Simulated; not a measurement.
# LiNbO3: N on a O site, part 4 of 4

Aim: put N on a O site into a supercell of LiNbO3 (R3c host), relax it, and see where its spin, its levels and any extra charge sit.

DFT PBE, scalar-relativistic, plane waves, PAW.

**5. Energy-resolved densities of the defect cell**

The input, input.yaml:

```yaml
crystal:
  lattice:
    - [-5.1516, -2.974278, 4.623]
    - [5.1516, -2.974278, 4.623]
    - [0.0, 5.948555, 4.623]
  atoms:
    - { symbol: Li, position: [0.2711774749, 0.2814009356, 0.2816631272] }
    - { symbol: Li, position: [0.7830541312, 0.7812534459, 0.2799930131] }
    - { symbol: Li, position: [0.7851668405, 0.2795380755, 0.7851813076] }
    - { symbol: Li, position: [0.2795523814, 0.7805063314, 0.7779109148] }
    - { symbol: Li, position: [0.7897722086, 0.2791653402, 0.2814020723] }
    - { symbol: Li, position: [0.2806904258, 0.7764588008, 0.2811220871] }
    - { symbol: Li, position: [0.2798554338, 0.282981522, 0.7798498656] }
    - { symbol: Li, position: [0.7825416191, 0.7836634027, 0.7824159867] }
    - { symbol: Nb, position: [0.0016015785, -0.0003276179, 0.0006756965] }
    - { symbol: Nb, position: [0.4979902159, 0.5031785082, -0.0125751766], spin: -0.01 }
    - { symbol: Nb, position: [0.5010168269, -0.0011019308, 0.4980192169] }
    - { symbol: Nb, position: [-0.0007741602, 0.5007446984, 0.50391586] }
    - { symbol: Nb, position: [0.5005812779, 0.0007520938, -0.0003970253] }
    - { symbol: Nb, position: [-0.0003086256, 0.5005659021, 0.0021812485] }
    - { symbol: Nb, position: [0.0002429605, -0.0012360112, 0.5009687979] }
    - { symbol: Nb, position: [0.5049757178, 0.4962410857, 0.4955227752], spin: -0.01 }
    - { symbol: "N", position: [0.5426245071, 0.4114477744, 0.2363410995], spin: 0.57 }
    - { symbol: O, position: [0.0424695431, 0.912902993, 0.2355228858] }
    - { symbol: O, position: [0.0414404908, 0.4128646346, 0.7383204953] }
    - { symbol: O, position: [0.5416490268, 0.9129929694, 0.7329641115], spin: 0.01 }
    - { symbol: O, position: [0.7360993969, 0.0399996275, 0.4126109571] }
    - { symbol: O, position: [0.2313542732, 0.5437885009, 0.4188435947] }
    - { symbol: O, position: [0.2358371616, 0.0422310419, 0.912667064] }
    - { symbol: O, position: [0.7361590039, 0.5449496386, 0.9134704471], spin: 0.02 }
    - { symbol: O, position: [0.914549943, 0.2344308003, 0.0413204775] }
    - { symbol: O, position: [0.4147715717, 0.736859807, 0.0406129931], spin: 0.03 }
    - { symbol: O, position: [0.4134895981, 0.2340505611, 0.5381016115], spin: 0.04 }
    - { symbol: O, position: [0.9120049263, 0.7364271365, 0.5432287937] }
    - { symbol: O, position: [0.2331721277, 0.4125802263, 0.0451400885], spin: 0.02 }
    - { symbol: O, position: [0.7356068797, 0.9141347249, 0.0406094847] }
    - { symbol: O, position: [0.7358340525, 0.4131808021, 0.551860751] }
    - { symbol: O, position: [0.2362212088, 0.9129549995, 0.5397630727] }
    - { symbol: O, position: [0.414033682, 0.0440105727, 0.2340416721], spin: 0.01 }
    - { symbol: O, position: [0.9106566215, 0.5399500729, 0.2376588867], spin: 0.01 }
    - { symbol: O, position: [0.9147424878, 0.0404452798, 0.7358214582] }
    - { symbol: O, position: [0.4051445501, 0.5362357754, 0.7361663626], spin: 0.02 }
    - { symbol: O, position: [0.0393685373, 0.234945627, 0.4152701884] }
    - { symbol: O, position: [0.5432831013, 0.7326050274, 0.4101119474], spin: 0.04 }
    - { symbol: O, position: [0.5428580804, 0.2347380744, 0.9111870489], spin: 0.01 }
    - { symbol: O, position: [0.0431815542, 0.735136033, 0.9151540411] }
magnetization:
  spin_polarized: true
basis:
  ecutwfc: 420
  fft_grid_basis: typed
kpoints:
  mp_grid: { grid: [3, 3, 3] }
hamiltonian:
  xc: pbe
  pseudopotentials: { kind: paw }
scf:
  occupations: { method: gaussian, width: 0.05 }
  n_extra_bands: 15
output:
  forces: true
  stress: false
  eigenvalues: true
  bader: false
  write_density: false
  volumetric_format: npy
  populations: true
  band_densities:
    - { e_range: [-0.86, -0.25] }
    - { e_range: [0.24, 0.85] }
    - { e_range: [0.22, 0.47] }
  dos:
    e_range: [-30, 8]
    de: 0.02
    method: { smearing: { sigma: 0.03, scheme: gaussian } }
    projected: { site_lists: { Li: [Li], "N": ["N"], Nb: [Nb], O: [O] } }
checkpoint:
  read: start.run
  write: ck
  compress: false
  write_wavefunctions: false
  write_every: 100000
```

Launch:

```
$ dft run input.yaml --threads 4 --pin off --max-ram 10240MiB --backend cpu --events-out ev --progress --plain --runs-dir out
```

The log of the run, shortened:

```text
Warning: the band count 151 (scf.n_extra_bands) hosts the net moment |M| = 0.7600 μB (N_el = 271) but caps the reachable moment at 2·n_bands − N_el = 31.0000 μB, below the 176 bands that the automatic rule leaves for it — a moment growing past the seed, or the majority channel's smearing [...]
Warning: checkpoint.read: spin seed differs: saved 1bcc4df51f92…, current da0618c4d154…; the loaded state replaces the seed-built initial guess (but the starting_ns of a DFT+U solve that opens without the state's occupation matrices), so the run may converge into the producing seed's [...]
Warning: RAYON_NUM_THREADS=4 ignored (pool sized by the plan → 4); use --threads N
[...]
    28      O      6.6868     0.0174
    29      O      6.6917     0.0001
    30      O      6.6822     0.0003
    31      O      6.6920     0.0022
    32      O      6.6837     0.0117
    33      O      6.6986     0.0102
    34      O      6.6897     0.0001
    35      O      6.7162     0.0218
    36      O      6.7044     0.0007
    37      O      6.6818     0.0505
    38      O      6.6819     0.0169
    39      O      6.6924     0.0002
  spilling = 0.005433 (of n_electrons = 271.000000)
--- Band densities, each state counted as filled ---
  window                                       electrons  max residual (eV)  cut levels
  e_range: [-0.86, -0.25]            1.000000 + 1.333333             5.7e-7           0
  e_range: [0.24, 0.85]              0.000000 + 1.000000             3.4e-5           0
  e_range: [0.22, 0.47]              0.000000 + 1.000000             3.4e-5           0
```

Wall time 80 s (4 threads of Arm Neoverse V1, shared host); peak memory 2.3 GiB.

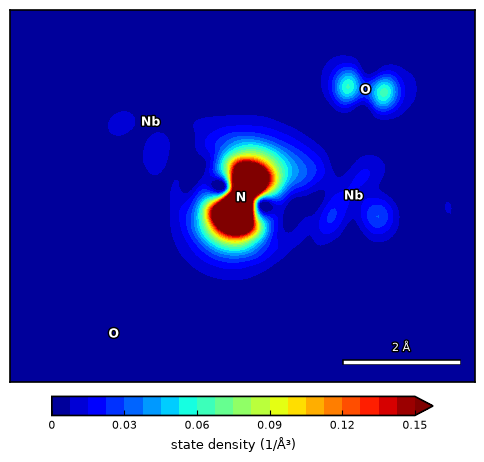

Density of the Kohn–Sham states between +0.22 and +0.47 eV from the Fermi level, scaled to one electron: a map on a plane through the defect site (centre) and two of its neighbours.

**Is this a localised defect state, and where does it sit?**

The state is localised: about 90 % lies on the atoms within 3.2 Å of the site, which are 40 % of all atoms; mostly on the N atom at the site (60 %), one Nb atom 2.0 Å from the site (under 10 %) and one O atom 2.8 Å from the site (under 10 %).
Its character is N 2p (60 %), O 2p (25 %) and Nb 4d (15 %).
The window holds 1 spin-orbital, empty, all of one spin.
The perfect supercell's gap is 3.6 eV at this level.

**6. The defect with charge -1**

The input, input.yaml:

```yaml
crystal:
  lattice:
    - [-5.1516, -2.974278, 4.623]
    - [5.1516, -2.974278, 4.623]
    - [0.0, 5.948555, 4.623]
  atoms:
    - { symbol: Li, position: [0.2711774749, 0.2814009356, 0.2816631272] }
    - { symbol: Li, position: [0.7830541312, 0.7812534459, 0.2799930131] }
    - { symbol: Li, position: [0.7851668405, 0.2795380755, 0.7851813076] }
    - { symbol: Li, position: [0.2795523814, 0.7805063314, 0.7779109148] }
    - { symbol: Li, position: [0.7897722086, 0.2791653402, 0.2814020723], spin: 0.2 }
    - { symbol: Li, position: [0.2806904258, 0.7764588008, 0.2811220871] }
    - { symbol: Li, position: [0.2798554338, 0.282981522, 0.7798498656] }
    - { symbol: Li, position: [0.7825416191, 0.7836634027, 0.7824159867] }
    - { symbol: Nb, position: [0.0016015785, -0.0003276179, 0.0006756965] }
    - { symbol: Nb, position: [0.4979902159, 0.5031785082, -0.0125751766], spin: 0.2 }
    - { symbol: Nb, position: [0.5010168269, -0.0011019308, 0.4980192169] }
    - { symbol: Nb, position: [-0.0007741602, 0.5007446984, 0.50391586] }
    - { symbol: Nb, position: [0.5005812779, 0.0007520938, -0.0003970253] }
    - { symbol: Nb, position: [-0.0003086256, 0.5005659021, 0.0021812485] }
    - { symbol: Nb, position: [0.0002429605, -0.0012360112, 0.5009687979] }
    - { symbol: Nb, position: [0.5049757178, 0.4962410857, 0.4955227752], spin: 0.2 }
    - { symbol: "N", position: [0.5426245071, 0.4114477744, 0.2363410995], spin: 0.57 }
    - { symbol: O, position: [0.0424695431, 0.912902993, 0.2355228858] }
    - { symbol: O, position: [0.0414404908, 0.4128646346, 0.7383204953] }
    - { symbol: O, position: [0.5416490268, 0.9129929694, 0.7329641115] }
    - { symbol: O, position: [0.7360993969, 0.0399996275, 0.4126109571] }
    - { symbol: O, position: [0.2313542732, 0.5437885009, 0.4188435947] }
    - { symbol: O, position: [0.2358371616, 0.0422310419, 0.912667064] }
    - { symbol: O, position: [0.7361590039, 0.5449496386, 0.9134704471] }
    - { symbol: O, position: [0.914549943, 0.2344308003, 0.0413204775] }
    - { symbol: O, position: [0.4147715717, 0.736859807, 0.0406129931] }
    - { symbol: O, position: [0.4134895981, 0.2340505611, 0.5381016115] }
    - { symbol: O, position: [0.9120049263, 0.7364271365, 0.5432287937] }
    - { symbol: O, position: [0.2331721277, 0.4125802263, 0.0451400885] }
    - { symbol: O, position: [0.7356068797, 0.9141347249, 0.0406094847] }
    - { symbol: O, position: [0.7358340525, 0.4131808021, 0.551860751] }
    - { symbol: O, position: [0.2362212088, 0.9129549995, 0.5397630727] }
    - { symbol: O, position: [0.414033682, 0.0440105727, 0.2340416721] }
    - { symbol: O, position: [0.9106566215, 0.5399500729, 0.2376588867] }
    - { symbol: O, position: [0.9147424878, 0.0404452798, 0.7358214582] }
    - { symbol: O, position: [0.4051445501, 0.5362357754, 0.7361663626] }
    - { symbol: O, position: [0.0393685373, 0.234945627, 0.4152701884] }
    - { symbol: O, position: [0.5432831013, 0.7326050274, 0.4101119474] }
    - { symbol: O, position: [0.5428580804, 0.2347380744, 0.9111870489] }
    - { symbol: O, position: [0.0431815542, 0.735136033, 0.9151540411] }
magnetization:
  spin_polarized: true
total_charge: -1
basis:
  ecutwfc: 420
  fft_grid_basis: typed
kpoints:
  mp_grid: { grid: [3, 3, 3] }
hamiltonian:
  xc: pbe
  pseudopotentials: { kind: paw }
scf:
  occupations: { method: gaussian, width: 0.05 }
output:
  forces: true
  stress: false
  eigenvalues: true
  bader: true
  write_density: true
  volumetric_format: npy
  populations: true
```

Launch:

```
$ dft run input.yaml --threads 4 --pin off --max-ram 10240MiB --backend cpu --events-out ev --progress --plain --runs-dir out
```

The log of the run, shortened:

```text
Warning: RAYON_NUM_THREADS=4 ignored (pool sized by the plan → 4); use --threads N
[...]
[... 6 set-up lines as earlier in the session ...]
[...]
Crystal: 40 atoms, lattice volume = 425.010 Å³
[...]
WARN: the starting moments were not kept: the SCF closed with an absolute magnetisation of 1.7e-6 μB, where they sum to 1.17 μB in size (4 sites). That is at most 0.1 of that sum. Measured as dr2_m measures the in/out step, that magnetisation stands 1.2e-13 eV from none, at or under the [...]
    26      O     -1.2191     0.0021     0.0000
    27      O     -1.2329     0.0020     0.0000
    28      O     -1.2211     0.0021     0.0000
    29      O     -1.2309     0.0020     0.0000
    30      O     -1.2390     0.0022     0.0000
    31      O     -1.2258     0.0020     0.0000
    32      O     -1.2173     0.0020     0.0000
    33      O     -1.2275     0.0019     0.0000
    34      O     -1.2264     0.0021     0.0000
    35      O     -1.2760     0.0013     0.0000
    36      O     -1.2346     0.0020     0.0000
    37      O     -1.2423     0.0020     0.0000
    38      O     -1.2232     0.0021     0.0000
    39      O     -1.2356     0.0020     0.0000
  estimated error of the sums over rays = 3.6e-4 e
```

Run time: 4.4 min. Hardware: 4 threads of Arm Neoverse V1, shared host; peak memory 2.6 GiB.

**7. Summary of results**

This closing draws on all 4 parts.

| quantity | value |
| --- | --- |
| gap of the perfect supercell on its mesh | 3.62 eV |
| neutral defect | moment 1.00 μB, largest force 0.04 eV/Å |
| charge -1 | moment 0.00 μB, largest force 3.83 eV/Å |

What this shows: The supercell carries 1.0 μB. The unpaired spin is localised: over 95 % lies on the atoms within 3.2 Å of the site, which are 40 % of all atoms; mostly on the N atom at the site (75 %). The state is localised: about 90 % lies on the atoms within 3.2 Å of the site, which are 40 % of all atoms; mostly on the N atom at the site (60 %), one Nb atom 2.0 Å from the site (under 10 %) and one O atom 2.8 Å from the site (under 10 %). Its character is N 2p (60 %), O 2p (25 %) and Nb 4d (15 %). The supercell is small: defect states overlap with their copies. A semilocal functional narrows the host's gap and tends to spread defect states.
